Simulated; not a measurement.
# Single-point calculation, with input and output: Al$_{2}$H$_{4}$ (charge −1)

Al$_{2}$H$_{4}$, charge −1, multiplicity 2, computed with UKS rPW86-PBE-d3bjatm/6-31G.

Some settings of this run were made unusual or wrong on purpose. The geometry comes from this level: r2SCAN-D4/def2-TZVPD. Figures and captions count atoms from 1; the log counts them from 0 in places.

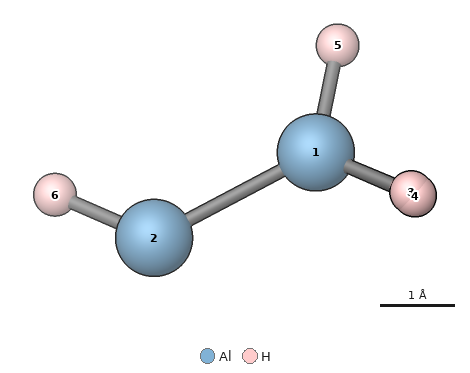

The input geometry (ball-and-stick view, seen at a tilt; atoms are numbered from 1 in the order of the input). Sticks mark near contacts.

Input:
```yaml
crystal:
  periodic: [false, false, false]
  atoms:
    - {symbol: Al, position_ang: [-1.110870, -0.561061, -0.036084]}
    - {symbol: Al, position_ang: [1.110982, 0.560913, 0.035510]}
    - {symbol: H, position_ang: [-1.843449, -1.045311, -1.337385]}
    - {symbol: H, position_ang: [-1.843449, -1.095311, -1.387385]}
    - {symbol: H, position_ang: [-2.039435, -0.867780, 1.265105]}
    - {symbol: H, position_ang: [1.843011, 1.093501, 1.387804]}
basis:
  gaussian: {orbitals: 6-31G, nuclear_model: gaussian}
total_charge: -1
magnetization: {spin_polarized: true, initial_magnetization: 1}
hamiltonian: {xc: {name: rPW86-PBE}, dispersion: d3bjatm}
accuracy: high
scf: {omitted_lower_state_checks: [starts]}
output: {forces: true}
```

Command:
```bash
dft run in.yaml --threads 4 --pin off --events-out ev --progress --plain --max-ram 3916MiB
```

What the program printed:
```
Functional definition: rPW86-PBE
  name "rPW86-PBE"
  cite "Murray, Lee & Langreth, J. Chem. Theory Comput. 5, 2754 (2009) doi:10.1021/ct900365q"
  cite "Perdew, Burke & Ernzerhof, Phys. Rev. Lett. 77, 3865 (1996) doi:10.1103/PhysRevLett.77.3865"
  parent pbe
  exchange = rpw86_x
  correlation = pbe_c
these checks for a lower state are left out or cut short: starts
768 factors; integrals over basis functions are off by at most 3.2e-9 eV
mean field evaluation 1: about -13105.2306 eV, gradient 1.6e1 eV
mean field evaluation 2: about -13087.1476 eV, gradient 3.5e1 eV
mean field evaluation 4: about -13108.8711 eV, gradient 3.7e0 eV
mean field evaluation 8: about -13109.1122 eV, gradient 1.1e-1 eV
mean field evaluation 16: about -13109.1137 eV, gradient 1.2e-3 eV
mean field -13109.11368829 eV, -481.7510423682 hartree, gradient 8.5e-8 eV, S^2 0.792608; 0 other end points of the search recorded, 0 dependent functions left out
the calculation of the forces begins
reference -13109.11370033 eV, -481.7510428108 hartree; 16, 15 occupied and 18, 19 virtual orbitals, 768 factors
Total energy: -13109.20123900 eV, -481.7542597976 hartree
Atom 0 at    -1.110870    -0.561061    -0.036084 Å, force     2.297888     1.532388     3.016147 eV/Å
Atom 1 at     1.110982     0.560913     0.035510 Å, force    -0.359243    -0.310110    -0.977950 eV/Å
Atom 2 at    -1.843449    -1.045311    -1.337385 Å, force    -0.503536  2017.775746  2016.493777 eV/Å
Atom 3 at    -1.843449    -1.095311    -1.387385 Å, force    -0.775451 -2018.637166 -2018.511391 eV/Å
Atom 4 at    -2.039435    -0.867780     1.265105 Å, force    -0.652491    -0.403670    -0.405357 eV/Å
Atom 5 at     1.843011     1.093501     1.387804 Å, force    -0.007167     0.042811     0.384775 eV/Å
Dipole moment:    -0.536999    -0.294908    -0.503514 e Å
Checks for a lower state left out: starts
```

What the run reported:

- outcome: converged
- total energy: −13109.2012 eV
- mean-field energy: −13109.1137 eV
- dispersion energy: −0.0875 eV
- ⟨S²⟩: 0.793
- SCF solution under orbital rotations: stable
- largest force (length of the vector): 2854.695 eV/Å
- hardware: 4 threads of Arm Neoverse V1, 95 GiB of memory available, shared host
- wall time: 4.8 s (CPU time 18 s)
- peak memory: 0.4 GiB

A setting was made wrong on purpose: two atoms are placed far too close. The program still converged, but the numbers can't be taken as results for the intended system.
